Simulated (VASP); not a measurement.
# NiTe2 under strain, part 4 of 5

How does the pressure of NiTe2 answer to a change of volume? The bands are shown for each cell. All runs use r2SCAN. Left out of this account: 1 further run (fields: a reference on another mesh). The start is a cell from a database of measured crystal structures.

VASP 6.6.1; r2SCAN, spin-polarised from a ferromagnetic start (one magnetic atom a cell); plane waves and PAW (Ni, Te).

Still holding for the runs below: The k-mesh is coarse for a metal. Spin-orbit coupling is off here; with elements this heavy it splits and shifts levels by tenths of an eV or more.

So far, pressure (GPa): step 2 (bands, cell as listed) -0.834; step 3 (cell volume +4.0 %) -3.64; step 4 (cell volume +8.0 %) -5.83.

The database entry behind the starting cell is an old determination (1938), so it need not match the best structure at ambient conditions.

**5. Bands, sheared, principal strains -1.7, -0.3, +2.1 %**

The cell is sheared at fixed volume, which lowers its symmetry.

The input, INCAR:

```
SYSTEM = NiTe2
PREC = Accurate
ENCUT = 400
EDIFF = 1E-06
NELM = 100
ISMEAR = -1
SIGMA = 0.05
LREAL = .FALSE.
ALGO = Normal
METAGGA = R2SCAN
LASPH = .TRUE.
NBANDS = 26
ISPIN = 2
MAGMOM = 1 0 0
LMAXMIX = 4
LORBIT = 11
LWAVE = .FALSE.
LCHARG = .FALSE.
KPAR = 4
```

The input, POSCAR:

```
NiTe2
1.0
    3.8327520000     -0.0576060000     -0.0155870000
   -1.9662640000      3.4226740000      0.0130900000
   -0.0213840000      0.0083910000      5.2912350000
Ni Te
1 2
Direct
    0.0000000000      0.0000000000      0.0000000000
    0.3333333333      0.6666666667      0.2500000000
    0.6666666667      0.3333333333      0.7500000000
```

The input, KPOINTS:

```
Automatic mesh
0
Gamma
9 9 6
0 0 0
```

The input, KPOINTS_OPT:

```
Line mode
16
Line-mode
Reciprocal
  0.00000000   0.50000000   0.00000000 X
  0.00000000   0.00000000   0.00000000 GAMMA

  0.00000000   0.00000000   0.00000000 GAMMA
  0.00000000   0.00000000   0.50000000 Y

  0.00000000   0.50000000   0.50000000 L
  0.00000000   0.00000000   0.00000000 GAMMA

  0.00000000   0.00000000   0.00000000 GAMMA
  0.50000000  -0.50000000  -0.50000000 Z

  0.50000000   0.00000000  -0.50000000 N
  0.00000000   0.00000000   0.00000000 GAMMA

  0.00000000   0.00000000   0.00000000 GAMMA
  0.50000000  -0.50000000   0.00000000 M

  0.50000000   0.00000000   0.00000000 R
  0.00000000   0.00000000   0.00000000 GAMMA
```

The projector-augmented-wave data sets are Ni and Te (PBE family, release 64).

On the command line:

```bash
> mpirun -np 4 vasp_std
```

The log of the run:

```text
[... set-up lines as in an earlier step ...]
 entering main loop
       N       E                     dE             d eps       ncg     rms          rms(c)
DAV:   1     0.536134884443E+02    0.53613E+02   -0.71496E+03 25560   0.634E+02
DAV:   2    -0.594667596889E+02   -0.11308E+03   -0.10444E+03 28130   0.166E+02
DAV:   3    -0.673321806800E+02   -0.78654E+01   -0.77368E+01 31526   0.489E+01
DAV:   4    -0.674891840627E+02   -0.15700E+00   -0.15686E+00 30630   0.690E+00
DAV:   5    -0.674941371954E+02   -0.49531E-02   -0.49527E-02 33034   0.130E+00    0.140E+01
DAV:   6    -0.687760163410E+02   -0.12819E+01   -0.30181E+01 30574   0.814E+01    0.228E+01
DAV:   7    -0.636096314223E+02    0.51664E+01   -0.53616E+00 32272   0.449E+01    0.650E+00
DAV:   8    -0.635565567714E+02    0.53075E-01   -0.21603E+00 32402   0.214E+01    0.484E+00
DAV:   9    -0.634434421721E+02    0.11311E+00   -0.44948E-01 32884   0.810E+00    0.130E+00
DAV:  10    -0.634486386730E+02   -0.51965E-02   -0.39629E-02 38806   0.183E+00    0.628E-01
DAV:  11    -0.634499352603E+02   -0.12966E-02   -0.37261E-03 34368   0.349E-01    0.368E-01
DAV:  12    -0.634497519206E+02    0.18334E-03   -0.29085E-04 31606   0.162E-01    0.203E-01
DAV:  13    -0.634495252569E+02    0.22666E-03   -0.22981E-04 31712   0.215E-01    0.934E-02
DAV:  14    -0.634494797475E+02    0.45509E-04   -0.16312E-04 35372   0.157E-01    0.241E-02
DAV:  15    -0.634494918375E+02   -0.12090E-04   -0.49271E-05 38328   0.533E-02    0.206E-02
DAV:  16    -0.634494975138E+02   -0.56763E-05   -0.15105E-05 28640   0.377E-02    0.160E-02
DAV:  17    -0.634495052893E+02   -0.77755E-05   -0.83684E-05 29640   0.940E-02    0.833E-03
DAV:  18    -0.634495091177E+02   -0.38284E-05   -0.28074E-05 37682   0.452E-02    0.590E-03
DAV:  19    -0.634495103249E+02   -0.12072E-05   -0.25959E-06 20100   0.107E-02    0.526E-03
DAV:  20    -0.634495105772E+02   -0.25235E-06   -0.14666E-06 13552   0.120E-02
   1 F= -.63449511E+02 E0= -.63442462E+02  d E =-.140962E-01  mag=    -0.0004
 Start KPOINTS_OPT (optional k-point list driver)
k-point batch [1-112\112]
       N       E                     dE             ncg
DAV:   1     0.278045838790E+05   -0.10253E+05    11688
DAV:   2     0.147977214392E+05   -0.13007E+05    12932
DAV:   3     0.138409432013E+05   -0.95678E+03    13850
DAV:   4     0.138212387711E+05   -0.19704E+02    14296
DAV:   5     0.138205972559E+05   -0.64152E+00    14788
DAV:   6     0.138205671537E+05   -0.30102E-01    15650
DAV:   7     0.138205661854E+05   -0.96835E-03    15898
DAV:   8     0.138205661692E+05   -0.16174E-04    11062
DAV:   9     0.138205661689E+05   -0.34854E-06     9088
```

The job ended after 19 min (4 MPI ranks of AMD EPYC 7R43, shared host; peak memory 3 GiB).

From OUTCAR (step 5):

```text
   k-points           NKPTS =    244   k-points in BZ     NKDIM =    244   number of bands    NBANDS=     26

   ENCUT  =  400.0 eV  29.40 Ry    5.42 a.u.   6.25  6.44  8.63*2*pi/ulx,y,z

   NELECT =      22.0000    total number of electrons

 E-fermi :   7.9345

 spin component 1
 k-point     1 :       0.0000    0.0000    0.0000
  band No.  band energies     occupation
    ...
      4       4.1260      1.00000
      5       4.1890      1.00000
      6       5.5416      1.00000
      7       5.6076      1.00000
      8       6.0194      1.00000
      9       7.9858      0.26369
     10       8.2325      0.00257
     11       8.7174      0.00000
     12       8.8373      0.00000
     13      10.2827      0.00000
    ...

 k-point     2 :       0.1111    0.0000    0.0000
  band No.  band energies     occupation
    ...
      6       5.4765      1.00000
      7       5.5163      1.00000
      8       5.9694      1.00000
      9       7.1243      1.00000
     10       7.3670      0.99999
     11       8.5098      0.00001
     12       9.1929      0.00000
     13      10.1374      0.00000
     14      12.7437      0.00000
     15      13.9041      0.00000
    ...

  Total        0.1605875     -0.8773483     -0.3538881      0.5893208     -0.2700586     -0.1523841
  in kB        3.7390676    -20.4278958     -8.2398161     13.7215557     -6.2879563     -3.5480621
  external PRESSURE =      -8.3095481 kB  Pullay stress =       0.0000000 kB

 POSITION                                       TOTAL-FORCE (eV/Angst)
 -----------------------------------------------------------------------------------
      0.00000      0.00000      0.00000        -0.000000     -0.000000      0.000000
     -0.03860      2.26468      1.32634        -0.021220     -0.047436     -0.261830
      1.88371      1.10878      3.96240         0.021220      0.047436      0.261830
 -----------------------------------------------------------------------------------
    total drift:                               -0.000000     -0.000000     -0.000000

  FREE ENERGIE OF THE ION-ELECTRON SYSTEM (eV)
  ---------------------------------------------------
  free  energy   TOTEN  =       -63.4495105772 eV

  energy  without entropy=      -63.4354143810  energy(sigma->0) =      -63.44246248

 magnetization (x)
# of ion       s       p       d       tot
------------------------------------------
    1       -0.000  -0.000   0.001   0.001
    2        0.000  -0.000  -0.000  -0.000
    3        0.000  -0.000  -0.000  -0.000
--------------------------------------------------
tot          0.000  -0.000   0.001   0.001

[... 1 part as in an earlier step ...]

[... 19 further parts left out ...]
```

The path and its labels are those of the sheared lattice, so a letter need not mean the same point as in the unstrained cell.

Numbers from this step:

```yaml
scf_cycles: 20
irreducible_k_points: 244
symmetry_operations: 2
free_energy_toten: -63.4495 eV
energy_at_zero_smearing: -63.4425 eV
fermi_energy: 7.934 eV
pressure: -0.8310 GPa
```

Spin moment in the PAW sphere by atom:

| atom | spin moment in the PAW sphere (μB) |
| --- | --- |
| Ni1 | 0.0010 |
| Te2 | 0.0000 |
| Te3 | 0.0000 |

Both spin channels agree. Electronic bands along the path, in eV, zero at the Fermi level; # counts the bands kept:

| point | #6 | #7 | #8 | #9 | #10 | #11 | #12 | #13 |
| --- | --- | --- | --- | --- | --- | --- | --- | --- |
| X | -2.94 | -2.23 | -2.18 | -1.90 | -0.07 | 2.08 | 3.64 | 6.34 |
| Γ | -1.91 | 0.05 | 0.30 | 0.78 | 0.90 | 2.35 | 4.01 | 5.95 |
| Y | -1.86 | -0.87 | -0.54 | -0.26 | 1.54 | 1.66 | 4.98 | 5.41 |
| jump to L | -2.21 | -2.17 | -2.07 | -0.40 | 0.45 | 1.16 | 4.70 | 5.41 |
| Γ | -1.91 | 0.05 | 0.30 | 0.78 | 0.90 | 2.35 | 4.01 | 5.95 |
| Z | -2.20 | -2.18 | -2.12 | -0.48 | 0.41 | 1.17 | 4.73 | 5.36 |
| jump to N | -2.25 | -2.20 | -2.11 | -0.53 | 0.22 | 1.02 | 4.54 | 5.27 |
| Γ | -1.91 | 0.05 | 0.30 | 0.78 | 0.90 | 2.35 | 4.01 | 5.95 |
| M | -2.97 | -2.24 | -2.19 | -1.91 | -0.04 | 2.04 | 3.60 | 6.29 |
| jump to R | -3.22 | -2.25 | -2.18 | -1.90 | -0.02 | 1.84 | 3.29 | 5.90 |
| Γ | -1.91 | 0.05 | 0.30 | 0.78 | 0.90 | 2.35 | 4.01 | 5.95 |

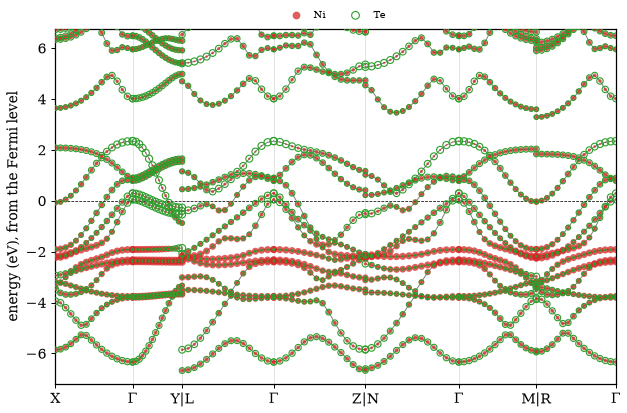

Electronic bands along the path; dots are coloured as in the legend, and their area grows with the weight.

Force by atom:

| atom | x (eV/Å) | y (eV/Å) | z (eV/Å) | size |
| --- | --- | --- | --- | --- |
| Ni1 | 0.000 | 0.000 | 0.000 | 0.000 |
| Te2 | -0.021 | -0.047 | -0.262 | 0.267 |
| Te3 | 0.021 | 0.047 | 0.262 | 0.267 |

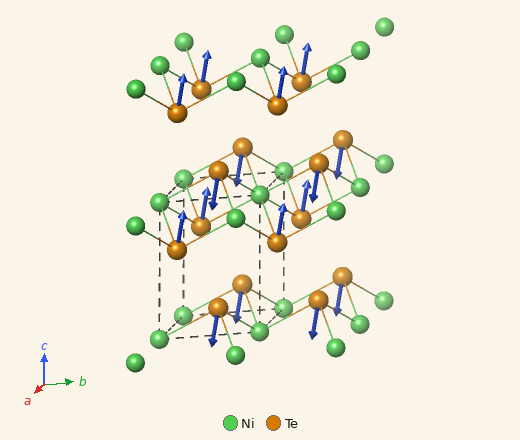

Force as arrows, the longest 0.267 eV/Å. Bonds to atoms that aren't drawn are left out. 2×2×2 cells are drawn. Some periodic images of atoms are drawn too.

 The pressure is -0.83 GPa, and the symmetry operations fall from 12 to 2.

**6. Bands, volume times 0.96**

The cell is compressed evenly, with fractional positions held.

INCAR is that of step 5.

The input, POSCAR:

```
NiTe2
1.0
    3.8167098062      0.0000000000      0.0000000000
   -1.9083549031      3.3053676510      0.0000000000
    0.0000000000      0.0000000000      5.2362614762
Ni Te
1 2
Direct
    0.0000000000      0.0000000000      0.0000000000
    0.3333333333      0.6666666667      0.2500000000
    0.6666666667      0.3333333333      0.7500000000
```

KPOINTS is that of step 5.

The input, KPOINTS_OPT:

```
Line mode
16
Line-mode
Reciprocal
  0.00000000   0.00000000   0.00000000 GAMMA
  0.50000000   0.00000000   0.00000000 M

  0.50000000   0.00000000   0.00000000 M
  0.33333333   0.33333333   0.00000000 K

  0.33333333   0.33333333   0.00000000 K
  0.00000000   0.00000000   0.00000000 GAMMA

  0.00000000   0.00000000   0.00000000 GAMMA
  0.00000000   0.00000000   0.50000000 A

  0.00000000   0.00000000   0.50000000 A
  0.50000000   0.00000000   0.50000000 L

  0.50000000   0.00000000   0.50000000 L
  0.33333333   0.33333333   0.50000000 H

  0.33333333   0.33333333   0.50000000 H
  0.00000000   0.00000000   0.50000000 A

  0.50000000   0.00000000   0.50000000 L
  0.50000000   0.00000000   0.00000000 M

  0.33333333   0.33333333   0.00000000 K
  0.33333333   0.33333333   0.50000000 H
```

On the command line:

```bash
> mpirun -np 4 vasp_std
```

The log of the run:

```text
[... set-up lines as in an earlier step ...]
 entering main loop
       N       E                     dE             d eps       ncg     rms          rms(c)
DAV:   1     0.551048317440E+02    0.55105E+02   -0.71979E+03  6480   0.641E+02
DAV:   2    -0.592151498510E+02   -0.11432E+03   -0.10582E+03  7184   0.169E+02
DAV:   3    -0.672187234556E+02   -0.80036E+01   -0.78741E+01  7826   0.495E+01
DAV:   4    -0.673781217170E+02   -0.15940E+00   -0.15925E+00  7858   0.702E+00
DAV:   5    -0.673830902901E+02   -0.49686E-02   -0.49681E-02  8228   0.131E+00    0.144E+01
DAV:   6    -0.682092278086E+02   -0.82614E+00   -0.27804E+01  7782   0.789E+01    0.218E+01
DAV:   7    -0.635336990719E+02    0.46755E+01   -0.50863E+00  8252   0.462E+01    0.624E+00
DAV:   8    -0.635756676319E+02   -0.41969E-01   -0.19414E+00  8230   0.204E+01    0.495E+00
DAV:   9    -0.634395695647E+02    0.13610E+00   -0.47581E-01  8228   0.881E+00    0.125E+00
DAV:  10    -0.634453533687E+02   -0.57838E-02   -0.38972E-02  9896   0.183E+00    0.656E-01
DAV:  11    -0.634464083402E+02   -0.10550E-02   -0.32774E-03  7872   0.304E-01    0.394E-01
DAV:  12    -0.634461408968E+02    0.26744E-03   -0.29881E-04  8168   0.191E-01    0.216E-01
DAV:  13    -0.634458701732E+02    0.27072E-03   -0.34705E-04  7960   0.260E-01    0.904E-02
DAV:  14    -0.634458245696E+02    0.45604E-04   -0.14025E-04  9700   0.138E-01    0.194E-02
DAV:  15    -0.634458285529E+02   -0.39833E-05   -0.22963E-05  9816   0.339E-02    0.138E-02
DAV:  16    -0.634458297878E+02   -0.12349E-05   -0.86063E-07  4018   0.722E-03    0.102E-02
DAV:  17    -0.634458303383E+02   -0.55046E-06   -0.99292E-07  3620   0.995E-03
   1 F= -.63445830E+02 E0= -.63439013E+02  d E =-.136352E-01  mag=     0.0008
 Start KPOINTS_OPT (optional k-point list driver)
k-point batch [1-62\144]
       N       E                     dE             ncg
DAV:   1     0.130422058835E+05   -0.94359E+04     6480
DAV:   2     0.586677333214E+04   -0.71754E+04     7076
DAV:   3     0.534182848262E+04   -0.52494E+03     7920
DAV:   4     0.533102008995E+04   -0.10808E+02     7844
DAV:   5     0.533067552108E+04   -0.34457E+00     8344
DAV:   6     0.533065975108E+04   -0.15770E-01     8666
DAV:   7     0.533065922910E+04   -0.52198E-03     8812
DAV:   8     0.533065921664E+04   -0.12465E-04     6356
DAV:   9     0.533065921627E+04   -0.36531E-06     5340
[...]
k-point batch [125-144\144]
       N       E                     dE             ncg
DAV:   1     0.291651452519E+05   -0.97692E+04     2080
DAV:   2     0.268837132752E+05   -0.22814E+04     2426
DAV:   3     0.267282358421E+05   -0.15548E+03     2524
DAV:   4     0.267251443397E+05   -0.30915E+01     2520
DAV:   5     0.267250437361E+05   -0.10060E+00     2712
DAV:   6     0.267250380794E+05   -0.56567E-02     2828
DAV:   7     0.267250378460E+05   -0.23347E-03     2886
DAV:   8     0.267250378401E+05   -0.58330E-05     2140
DAV:   9     0.267250378400E+05   -0.16516E-06     2028
```

Run time: 7.4 min. Hardware: 4 MPI ranks; peak memory 1.2 GiB; 30 min of CPU time.

From OUTCAR (step 6):

```text
   ENCUT  =  400.0 eV  29.40 Ry    5.42 a.u.   6.22  6.22  8.54*2*pi/ulx,y,z

   NELECT =      22.0000    total number of electrons

 E-fermi :   8.5366

 spin component 1
 k-point     1 :       0.0000    0.0000    0.0000
  band No.  band energies     occupation
    ...
      4       4.5507      1.00000
      5       4.5507      1.00000
      6       6.0119      1.00000
      7       6.0120      1.00000
      8       6.4828      1.00000
      9       8.7598      0.01138
     10       8.7598      0.01138
     11       9.4421      0.00000
     12       9.4421      0.00000
     13      11.0452      0.00000
    ...

 k-point     2 :       0.1111    0.0000    0.0000
  band No.  band energies     occupation
    ...
      6       5.9224      1.00000
      7       5.9543      1.00000
      8       6.4180      1.00000
      9       7.5973      1.00000
     10       8.0845      0.99988
     11       9.1623      0.00000
     12       9.9715      0.00000
     13      10.8707      0.00000
     14      13.3910      0.00000
     15      14.5609      0.00000
    ...

  Total        1.2625047      1.2625047      0.8038709      0.0000000      0.0000000      0.0000000
  in kB       30.6205749     30.6205749     19.4969495      0.0000000      0.0000000      0.0000000
  external PRESSURE =      26.9126998 kB  Pullay stress =       0.0000000 kB

 POSITION                                       TOTAL-FORCE (eV/Angst)
 -----------------------------------------------------------------------------------
      0.00000      0.00000      0.00000         0.000000      0.000000      0.000000
     -0.00000      2.20358      1.30907         0.000000     -0.000000     -0.024899
      1.90835      1.10179      3.92720        -0.000000      0.000000      0.024899
 -----------------------------------------------------------------------------------
    total drift:                               -0.000000     -0.000000     -0.000000

  FREE ENERGIE OF THE ION-ELECTRON SYSTEM (eV)
  ---------------------------------------------------
  free  energy   TOTEN  =       -63.4458303383 eV

  energy  without entropy=      -63.4321951706  energy(sigma->0) =      -63.43901275

 magnetization (x)
# of ion       s       p       d       tot
------------------------------------------
    1        0.000  -0.000   0.001   0.001
    2        0.000  -0.000  -0.000  -0.000
    3        0.000  -0.000  -0.000  -0.000
--------------------------------------------------
tot          0.000  -0.000   0.001   0.001

[... 4 parts as in an earlier step ...]

[... 17 further parts left out ...]
```

This step gave:

* SCF cycles: 17
* irreducible k-points: 62
* symmetry operations: 12
* free energy (TOTEN): -63.4458 eV
* energy at zero smearing: -63.4390 eV
* Fermi energy: 8.537 eV
* pressure: 2.691 GPa
* moment of the cell, from the last line of the log: 0 μB

Both spin channels agree. The electronic bands at the labelled points (eV, zero at the Fermi level; # counts the bands kept):

| point | #6 | #7 | #8 | #9 | #10 | #11 | #12 | #13 |
| --- | --- | --- | --- | --- | --- | --- | --- | --- |
| Γ | -2.05 | 0.22 | 0.22 | 0.91 | 0.91 | 2.51 | 4.02 | 6.24 |
| M | -3.25 | -2.39 | -2.33 | -2.01 | -0.09 | 2.10 | 3.48 | 6.26 |
| K | -2.47 | -2.36 | -1.76 | -1.76 | -0.44 | -0.44 | 3.27 | 7.89 |
| Γ | -2.05 | 0.22 | 0.22 | 0.91 | 0.91 | 2.51 | 4.02 | 6.24 |
| A | -1.92 | -0.83 | -0.39 | -0.39 | 1.71 | 1.71 | 5.06 | 5.61 |
| L | -2.36 | -2.33 | -2.30 | -0.49 | 0.36 | 1.21 | 4.73 | 5.28 |
| H | -2.74 | -2.42 | -2.12 | -2.12 | 2.22 | 2.22 | 7.25 | 7.25 |
| A | -1.92 | -0.83 | -0.39 | -0.39 | 1.71 | 1.71 | 5.06 | 5.61 |
| jump to L | -2.36 | -2.33 | -2.30 | -0.49 | 0.36 | 1.21 | 4.73 | 5.28 |
| M | -3.25 | -2.39 | -2.33 | -2.01 | -0.09 | 2.10 | 3.48 | 6.26 |
| jump to K | -2.47 | -2.36 | -1.76 | -1.76 | -0.44 | -0.44 | 3.27 | 7.89 |
| H | -2.74 | -2.42 | -2.12 | -2.12 | 2.22 | 2.22 | 7.25 | 7.25 |

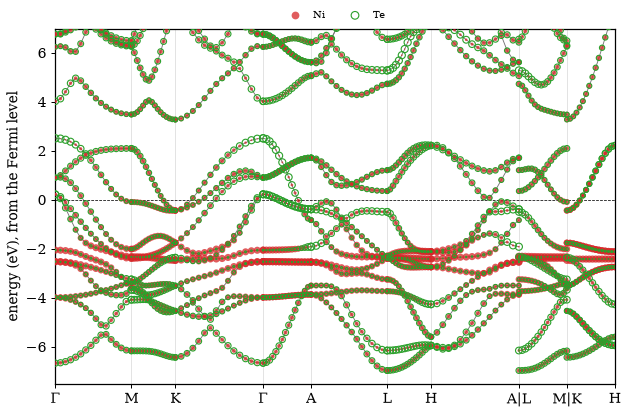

Electronic bands along the path; dots are coloured as in the legend, and their area grows with the weight.

 The pressure is 2.69 GPa.

For the pressure, step 2 gave -0.834 GPa; this run, with cell volume -4.0 %, gives 2.69 GPa.

(Part 4 of 5 ends here.)

[Lines on the potential files, build, host, timing and source positions are cut from VASP's logs without a mark.]

[Logs are printed without paths, hosts, clocks, repeated set-up lines and the standing remarks that a program may print on its own settings, such as how far it seeks lower states.]

[Hosts, paths, dates, database ids (printed as entryN), source tags and the programs' standing remarks are cut or masked in the printed files.]

[A measured line is paired with the nearest computed mode of its activity, which favours agreement.]

[In band tables of VASP the shares of atoms and orbitals are scaled to a sum of 1 inside the atoms' spheres.]
